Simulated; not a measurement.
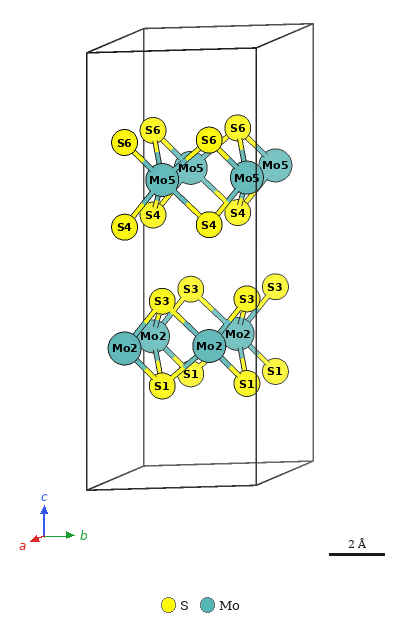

The structure as given in the input (ball-and-stick view of the 2 × 2 repeat of the cell, with the vacuum cut short, seen slightly off an axis; atoms are numbered from 1 in the order of the input). Near neighbours in the crystal (not all of them lie inside the picture): S has 3 Mo at 2.40 to 2.41 Å; Mo has 6 S at 2.40 to 2.41 Å.

**Geometry relaxation, with input and output: MoS$_{2}$ (part 1 of 2)**

MoS$_{2}$ (slab, 6 atoms in the cell), computed with DFT PBE+D3(BJ), scalar-relativistic, plane waves, PAW, no spin polarisation.

The structure derives from an entry of the Crystallography Open Database. Figures and captions count atoms from 1; the log counts them from 0 in places.

The input
```yaml
crystal:
  lattice:
    - [3.1769754531, 0.0, 0.0]
    - [-1.5884877266, 2.7295054063, 0.0]
    - [0.0, 0.0, 44.3528702949]
  atoms:
    - { symbol: S, position: [0.3333333333, 0.6666666667, 0.3963816494] }
    - { symbol: Mo, position: [0.6666666667, 0.3333333333, 0.4317245002] }
    - { symbol: S, position: [0.3333333333, 0.6666666667, 0.4670319309] }
    - { symbol: S, position: [0.6666666667, 0.3333333333, 0.5329680691] }
    - { symbol: Mo, position: [0.3333333333, 0.6666666667, 0.5682754998] }
    - { symbol: S, position: [0.6666666667, 0.3333333333, 0.6036183506] }
  periodic: [true, true, false]
basis:
  ecutwfc: 420
kpoints:
  mp_grid: { grid: [12, 12, 1] }
hamiltonian:
  xc: pbe
  dispersion: d3bj
scf:
  occupations: { method: gaussian, width: 0.02 }
output:
  forces: true
  stress: true
  eigenvalues: true
  write_density: true
  write_potential: true
  elf: true
  volumetric_format: npy
relax:
  adjacent_minimum: "off"
  f_tol: 0.003
  max_steps: 40
```

Hardware: 2 threads of Arm Neoverse V1, 24 GiB of memory available, shared host.

Launched with:
```bash
dft run input.yaml --threads 2 --pin off --max-ram 5120MiB --backend cpu --events-out ev --progress --plain --runs-dir out
```

The program's output
```
Warning: output.stress: scf.convergence.dr2_threshold = 9e-9 eV (the default of a walk held to its f_tol) is looser than the 6e-10 eV advised for a printed stress (1e-10 eV for each atom of the cell: 6). What an SCF threshold leaves in a stress goes as its square root, and in the free energy as the threshold itself, and one threshold admits the most on a small cell: of the crystals measured, under no hybrid functional and no lock of the moments, on runs that ended without the residual-converged pass, on stresses that held no estimate of that error, the worst erred by over 100 MPa in a component at 1e-7 eV an atom and by under 5 at 1e-10. Every solve of this run answers to scf.convergence.dr2_threshold, and the tensor of one is reported: a single SCF on the reported geometry and on this run's grids (its basis.xc_grid and basis.ecutrho_ratio typed), with scf.convergence.dr2_threshold at 6e-10 eV or tighter, prints it and tightens no other solve. Else set scf.convergence.dr2_threshold to 6e-10 eV or tighter. The threshold is an SCF's pass mark: one that does not reach it within its budget of iterations ends unconverged, or closes short of it on a stop that the run arms, and scf.convergence.dr2_threshold's page says what that costs each kind of run
Engine: dft, aarch64-unknown-linux-gnu
Pseudopotentials: kind: paw
Pseudopotential: S, paw, valence charge 6, recommended cutoff 420 eV (normal), S.paw
Pseudopotential: Mo, paw, valence charge 14, recommended cutoff 420 eV (normal), Mo.paw
Functional definition: PBE
  parameter kappa = 0.804
  parameter beta = 0.06672455060314922
  exchange = pbe_x(kappa = kappa, mu = beta*pi^2/3)
  correlation = pbe_c(beta = beta)
Crystal: 6 atoms, lattice volume = 384.609 Å³
Basis set: ecut = 420 eV, 7465 PW (Γ), exchange–correlation on 48×48×600 points (8 copies of the dense FFT grid, shifted against one another)
Bands: 32, of which v1, the nominal top of the filled ones, is band 26 counted from 1 (25 counted from 0)
Symmetry: 4 space group operations
Space group: C2/m (ITA 12), of the structure as read, at distance tolerance 7.3e-5 Å
k-points: 43 of 144
Non-local potential: S, projectors of the file, l = 0: 2, l = 1: 2, l = 2: 2
Non-local potential: Mo, projectors of the file, l = 0: 3, l = 1: 2, l = 2: 2, l = 3: 1
PAW form: soft (Blöchl's): semilocal exchange-correlation on the pseudo side does not see the compensation charge
PAW one-centre angular grid: S, 110 points (default); XC on 64 Gauss nodes
PAW one-centre angular grid: Mo, 590 points (default); XC on 64 Gauss nodes
Initial density: superposition of atomic densities (neutral atoms: chi_scale 0, normalization atom), corrected by the library's trained network
Initial wavefunctions: pseudopotential atomic-orbital guess
Functional: x = pbe(κ = 0.804, μ = 0.2195149727645171), c = pbe(β = 0.06672455060314922)
SCF iter   1: F=—  HF=-13527.784315 eV  |F-HF|=—  |Δ(HF+E_count)|=         —  Δρ=3.07e-3  dr2=8.09e-2  ethr=1.77e-3  ⟨swp⟩=16.3  Hψ=11220  notcnv=0
preconditioner: auto → Resta (q_TF=auto, 1.955 Å⁻¹)  ε∞=3.2  [insulator: Δε(μ)=1.170 eV  Ē_g=7.742 eV  σ=0.020 eV  W_gap=1.00  n_scr=26 (ndim 8)  ℏωp=11.4 eV  f_vac=0.710  D(μ)=0.00/eV (n_scr^D=0)  ε∞_Penn≈3.2  vacuum switching on, ρ_ref=4.3e-3 e/Å³]
SCF iter   2: F=—  HF=-13527.796701 eV  |F-HF|=—  |Δ(HF+E_count)|=   1.24e-2  Δρ=2.25e-3  dr2=9.17e-2  ethr=1.56e-4  ⟨swp⟩=4.5  Hψ=3283  notcnv=0  defer=59
SCF iter   3: F=—  HF=-13527.791098 eV  |F-HF|=—  |Δ(HF+E_count)|=   5.60e-3  Δρ=1.21e-3  dr2=2.14e-3  ethr=1.56e-4  ⟨swp⟩=2.8  Hψ=2123  notcnv=0  defer=59
SCF iter   4: F=—  HF=-13527.794306 eV  |F-HF|=—  |Δ(HF+E_count)|=   3.21e-3  Δρ=2.17e-4  dr2=4.01e-4  ethr=4.12e-6  ⟨swp⟩=3.6  Hψ=3546  notcnv=0  defer=59
SCF iter   5: F=—  HF=-13527.794288 eV  |F-HF|=—  |Δ(HF+E_count)|=   1.79e-5  Δρ=9.64e-5  dr2=8.67e-5  ethr=7.70e-7  ⟨swp⟩=3.2  Hψ=2704  notcnv=0  defer=59
SCF iter   6: F=—  HF=-13527.794102 eV  |F-HF|=—  |Δ(HF+E_count)|=   1.86e-4  Δρ=3.95e-5  dr2=6.28e-6  ethr=1.67e-7  ⟨swp⟩=3.3  Hψ=2513  notcnv=0  defer=59
SCF iter   7: F=—  HF=-13527.794106 eV  |F-HF|=—  |Δ(HF+E_count)|=   3.90e-6  Δρ=1.80e-5  dr2=4.39e-6  ethr=1.21e-8  ⟨swp⟩=3.2  Hψ=3133  notcnv=0  defer=59
SCF iter   8: F=—  HF=-13527.794105 eV  |F-HF|=—  |Δ(HF+E_count)|=   5.09e-7  Δρ=6.13e-6  dr2=4.81e-7  ethr=8.43e-9  ⟨swp⟩=2.5  Hψ=2142  notcnv=0  defer=59
SCF iter   9: F=-13527.794105 eV  HF=-13527.794105 eV  |F-HF|=9.95e-10  |Δ(HF+E_count)|=   3.17e-8  Δρ=1.00e-6  dr2=5.41e-9  ethr=4.33e-10  ⟨swp⟩=24.2  Hψ=16415  notcnv=0
SCF 1 converged in 9 iterations: F = -13527.794105 eV  dr2 = 5.41e-9
  greatest PAW one-centre occupation: 0.998 electrons in one spin orbital (limit 2), on the Mo atom at site 4 (counted from 0), in its partial waves of l = 0
relax step   1: F+E_penalty+E_count = -13527.79410533 eV  Δ(F+E_penalty+E_count) = +0.000e0 eV  max|allowed force component| = 7.995e-2 eV/Å  Δτ_max = 0.0000 Å  (9 SCF iters, dr2 threshold 2.25e-7 eV, accepted)
Initial density: handed on by an earlier stage of this run
Initial wavefunctions: those handed on with the density
iter 1 solved again at ethr=1.00e-6 eV; its pass at ethr=3.10e-3 eV (dr2=5.22e-4 eV) is discarded
SCF iter   1: F=—  HF=-13527.794992 eV  |F-HF|=—  |Δ(HF+E_count)|=         —  Δρ=3.63e-4  dr2=5.43e-4  ethr=1.00e-6  ⟨swp⟩=3.1  Hψ=5275  notcnv=0  defer=59
preconditioner: auto → Resta (q_TF=auto, 1.955 Å⁻¹)  ε∞=3.1  [insulator: Δε(μ)=1.191 eV  Ē_g=7.765 eV  σ=0.020 eV  W_gap=1.00  n_scr=26 (ndim 8)  ℏωp=11.4 eV  f_vac=0.710  D(μ)=0.00/eV (n_scr^D=0)  ε∞_Penn≈3.1  vacuum switching on, ρ_ref=4.4e-3 e/Å³]
SCF iter   2: F=—  HF=-13527.794927 eV  |F-HF|=—  |Δ(HF+E_count)|=   6.42e-5  Δρ=2.08e-4  dr2=2.59e-4  ethr=1.00e-6  ⟨swp⟩=3.0  Hψ=2402  notcnv=0  defer=59
SCF iter   3: F=—  HF=-13527.794736 eV  |F-HF|=—  |Δ(HF+E_count)|=   1.91e-4  Δρ=1.27e-4  dr2=7.18e-5  ethr=4.97e-7  ⟨swp⟩=2.5  Hψ=2067  notcnv=0  defer=59
SCF iter   4: F=—  HF=-13527.794730 eV  |F-HF|=—  |Δ(HF+E_count)|=   5.98e-6  Δρ=5.84e-5  dr2=1.55e-5  ethr=1.38e-7  ⟨swp⟩=2.6  Hψ=2362  notcnv=0  defer=59
SCF iter   5: F=—  HF=-13527.794728 eV  |F-HF|=—  |Δ(HF+E_count)|=   1.53e-6  Δρ=1.79e-5  dr2=3.60e-6  ethr=2.98e-8  ⟨swp⟩=3.6  Hψ=2668  notcnv=0  defer=59
SCF iter   6: F=-13527.794728 eV  HF=-13527.794728 eV  |F-HF|=1.27e-9  |Δ(HF+E_count)|=   1.70e-7  Δρ=4.35e-6  dr2=6.04e-8  ethr=7.68e-10  ⟨swp⟩=22.1  Hψ=17717  notcnv=0
SCF 2 converged in 6 iterations: F = -13527.794728 eV  dr2 = 6.04e-8
relax step   2: F+E_penalty+E_count = -13527.79472832 eV  Δ(F+E_penalty+E_count) = -6.230e-4 eV  max|allowed force component| = 4.149e-2 eV/Å  Δτ_max = 0.0096 Å  (6 SCF iters, dr2 threshold 4.00e-7 eV, accepted)
SCF iter   1: F=—  HF=-13527.795648 eV  |F-HF|=—  |Δ(HF+E_count)|=         —  Δρ=1.06e-3  dr2=3.09e-3  ethr=5.42e-5  ⟨swp⟩=4.3  Hψ=3723  notcnv=0  defer=58
preconditioner: auto → Resta (q_TF=auto, 1.955 Å⁻¹)  ε∞=3.1  [insulator: Δε(μ)=1.174 eV  Ē_g=7.765 eV  σ=0.020 eV  W_gap=1.00  n_scr=26 (ndim 8)  ℏωp=11.4 eV  f_vac=0.711  D(μ)=0.00/eV (n_scr^D=0)  ε∞_Penn≈3.1  vacuum switching on, ρ_ref=4.4e-3 e/Å³]
SCF iter   2: F=—  HF=-13527.795098 eV  |F-HF|=—  |Δ(HF+E_count)|=   5.51e-4  Δρ=5.14e-4  dr2=1.22e-3  ethr=5.95e-6  ⟨swp⟩=3.2  Hψ=3012  notcnv=0  defer=58
SCF iter   3: F=—  HF=-13527.795129 eV  |F-HF|=—  |Δ(HF+E_count)|=   3.16e-5  Δρ=3.56e-4  dr2=1.76e-3  ethr=2.36e-6  ⟨swp⟩=3.3  Hψ=2794  notcnv=0  defer=58
SCF iter   4: F=—  HF=-13527.794978 eV  |F-HF|=—  |Δ(HF+E_count)|=   1.51e-4  Δρ=7.22e-5  dr2=1.15e-5  ethr=2.36e-6  ⟨swp⟩=2.5  Hψ=1978  notcnv=0  defer=58
SCF iter   5: F=—  HF=-13527.794816 eV  |F-HF|=—  |Δ(HF+E_count)|=   1.62e-4  Δρ=5.47e-5  dr2=3.11e-5  ethr=2.21e-8  ⟨swp⟩=3.5  Hψ=3278  notcnv=0  defer=58
SCF iter   6: F=—  HF=-13527.794812 eV  |F-HF|=—  |Δ(HF+E_count)|=   3.84e-6  Δρ=1.57e-5  dr2=3.26e-6  ethr=2.21e-8  ⟨swp⟩=2.8  Hψ=2223  notcnv=0  defer=58
SCF iter   7: F=—  HF=-13527.794812 eV  |F-HF|=—  |Δ(HF+E_count)|=   4.24e-8  Δρ=9.79e-6  dr2=1.33e-6  ethr=6.28e-9  ⟨swp⟩=2.9  Hψ=2746  notcnv=0  defer=58
SCF iter   8: F=—  HF=-13527.794812 eV  |F-HF|=—  |Δ(HF+E_count)|=   1.45e-7  Δρ=4.60e-6  dr2=2.76e-7  ethr=2.55e-9  ⟨swp⟩=2.2  Hψ=1964  notcnv=0  defer=58
SCF iter   9: F=-13527.794812 eV  HF=-13527.794812 eV  |F-HF|=1.05e-9  |Δ(HF+E_count)|=   1.63e-8  Δρ=4.98e-7  dr2=2.13e-9  ethr=2.07e-10  ⟨swp⟩=23.2  Hψ=15719  notcnv=0
SCF 3 converged in 9 iterations: F = -13527.794812 eV  dr2 = 2.13e-9
relax step   3: F+E_penalty+E_count = -13527.79481186 eV  Δ(F+E_penalty+E_count) = -8.354e-5 eV  max|allowed force component| = 6.504e-3 eV/Å  Δτ_max = 0.0166 Å  (9 SCF iters, dr2 threshold 1.08e-7 eV, accepted)
SCF iter   1: F=—  HF=-13527.795281 eV  |F-HF|=—  |Δ(HF+E_count)|=         —  Δρ=5.64e-4  dr2=8.61e-4  ethr=1.67e-5  ⟨swp⟩=3.4  Hψ=3414  notcnv=0  defer=58
preconditioner: auto → Resta (q_TF=auto, 1.955 Å⁻¹)  ε∞=3.1  [insulator: Δε(μ)=1.186 eV  Ē_g=7.761 eV  σ=0.020 eV  W_gap=1.00  n_scr=26 (ndim 8)  ℏωp=11.4 eV  f_vac=0.710  D(μ)=0.00/eV (n_scr^D=0)  ε∞_Penn≈3.1  vacuum switching on, ρ_ref=4.4e-3 e/Å³]
SCF iter   2: F=—  HF=-13527.795106 eV  |F-HF|=—  |Δ(HF+E_count)|=   1.75e-4  Δρ=2.71e-4  dr2=3.40e-4  ethr=1.66e-6  ⟨swp⟩=3.4  Hψ=3024  notcnv=0  defer=58
SCF iter   3: F=—  HF=-13527.795118 eV  |F-HF|=—  |Δ(HF+E_count)|=   1.13e-5  Δρ=1.89e-4  dr2=5.13e-4  ethr=6.53e-7  ⟨swp⟩=3.1  Hψ=2695  notcnv=0  defer=58
SCF iter   4: F=—  HF=-13527.795079 eV  |F-HF|=—  |Δ(HF+E_count)|=   3.85e-5  Δρ=3.90e-5  dr2=3.40e-6  ethr=6.53e-7  ⟨swp⟩=2.6  Hψ=2119  notcnv=0  defer=58
SCF iter   5: F=—  HF=-13527.794910 eV  |F-HF|=—  |Δ(HF+E_count)|=   1.69e-4  Δρ=2.38e-5  dr2=5.23e-6  ethr=6.54e-9  ⟨swp⟩=3.5  Hψ=3334  notcnv=0  defer=58
SCF iter   6: F=—  HF=-13527.794910 eV  |F-HF|=—  |Δ(HF+E_count)|=   6.94e-7  Δρ=7.70e-6  dr2=3.39e-7  ethr=6.54e-9  ⟨swp⟩=2.9  Hψ=2139  notcnv=0  defer=58
SCF iter   7: F=—  HF=-13527.794910 eV  |F-HF|=—  |Δ(HF+E_count)|=   2.54e-9  Δρ=4.78e-6  dr2=1.29e-7  ethr=6.52e-10  ⟨swp⟩=3.1  Hψ=2969  notcnv=0  defer=58
SCF iter   8: F=—  HF=-13527.794909 eV  |F-HF|=—  |Δ(HF+E_count)|=   2.81e-8  Δρ=1.76e-6  dr2=1.34e-8  ethr=2.47e-10  ⟨swp⟩=3.2  Hψ=2939  notcnv=0  defer=58
SCF iter   9: F=-13527.794909 eV  HF=-13527.794909 eV  |F-HF|=7.62e-10  |Δ(HF+E_count)|=   3.35e-9  Δρ=4.01e-7  dr2=1.23e-9  ethr=1.73e-11  ⟨swp⟩=20.7  Hψ=13946  notcnv=0
SCF 4 converged in 9 iterations: F = -13527.794909 eV  dr2 = 1.23e-9
relax step   4: F+E_penalty+E_count = -13527.79490948 eV  Δ(F+E_penalty+E_count) = -9.762e-5 eV  max|allowed force component| = 6.021e-3 eV/Å  Δτ_max = 0.0086 Å  (9 SCF iters, accepted)
SCF iter   1: F=—  HF=-13527.795088 eV  |F-HF|=—  |Δ(HF+E_count)|=         —  Δρ=9.86e-5  dr2=2.82e-5  ethr=4.57e-7  ⟨swp⟩=2.9  Hψ=3281  notcnv=0  defer=47
preconditioner: auto → Resta (q_TF=auto, 1.955 Å⁻¹)  ε∞=3.1  [insulator: Δε(μ)=1.189 eV  Ē_g=7.761 eV  σ=0.020 eV  W_gap=1.00  n_scr=26 (ndim 8)  ℏωp=11.4 eV  f_vac=0.710  D(μ)=0.00/eV (n_scr^D=0)  ε∞_Penn≈3.1  vacuum switching on, ρ_ref=4.4e-3 e/Å³]
SCF iter   2: F=—  HF=-13527.795158 eV  |F-HF|=—  |Δ(HF+E_count)|=   7.02e-5  Δρ=4.69e-5  dr2=1.34e-5  ethr=5.43e-8  ⟨swp⟩=3.3  Hψ=3041  notcnv=0  defer=48
SCF iter   3: F=—  HF=-13527.795159 eV  |F-HF|=—  |Δ(HF+E_count)|=   1.48e-6  Δρ=3.52e-5  dr2=1.78e-5  ethr=2.57e-8  ⟨swp⟩=3.3  Hψ=2642  notcnv=0  defer=48
SCF iter   4: F=—  HF=-13527.795153 eV  |F-HF|=—  |Δ(HF+E_count)|=   6.21e-6  Δρ=7.19e-6  dr2=1.09e-7  ethr=2.57e-8  ⟨swp⟩=2.3  Hψ=1829  notcnv=0  defer=48
SCF iter   5: F=—  HF=-13527.794915 eV  |F-HF|=—  |Δ(HF+E_count)|=   2.38e-4  Δρ=4.36e-6  dr2=2.09e-7  ethr=2.09e-10  ⟨swp⟩=3.7  Hψ=3400  notcnv=0  defer=48
SCF iter   6: F=—  HF=-13527.794915 eV  |F-HF|=—  |Δ(HF+E_count)|=   2.28e-8  Δρ=1.40e-6  dr2=3.03e-8  ethr=2.09e-10  ⟨swp⟩=2.6  Hψ=2026  notcnv=0  defer=48
SCF iter   7: F=-13527.794915 eV  HF=-13527.794915 eV  |F-HF|=3.67e-9  |Δ(HF+E_count)|=  8.02e-10  Δρ=5.47e-7  dr2=4.34e-9  ethr=1.73e-11  ⟨swp⟩=18.0  Hψ=13610  notcnv=0
SCF 5 converged in 7 iterations: F = -13527.794915 eV  dr2 = 4.34e-9
relax step   5: F+E_penalty+E_count = -13527.79491492 eV  Δ(F+E_penalty+E_count) = -5.439e-6 eV  max|allowed force component| = 7.982e-4 eV/Å  Δτ_max = 0.0015 Å  (7 SCF iters, accepted)
```

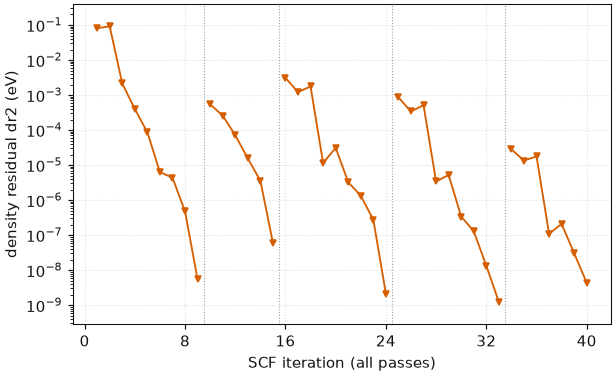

Convergence of the self-consistent field: density residual dr2 against the SCF iteration. The dotted lines part the SCF passes of the relaxation: geometry steps, rejected trials and re-solves on a re-selected basis. The 5 passes take 6 to 9 iterations each, 40 in all.

Time and hardware: the PBE+D3(BJ) relaxation behind this (6 atoms in its input) took 1.7 min of wall time on 2 threads of Arm Neoverse V1. The machine was shared, so the time is rough. The program was a development build.
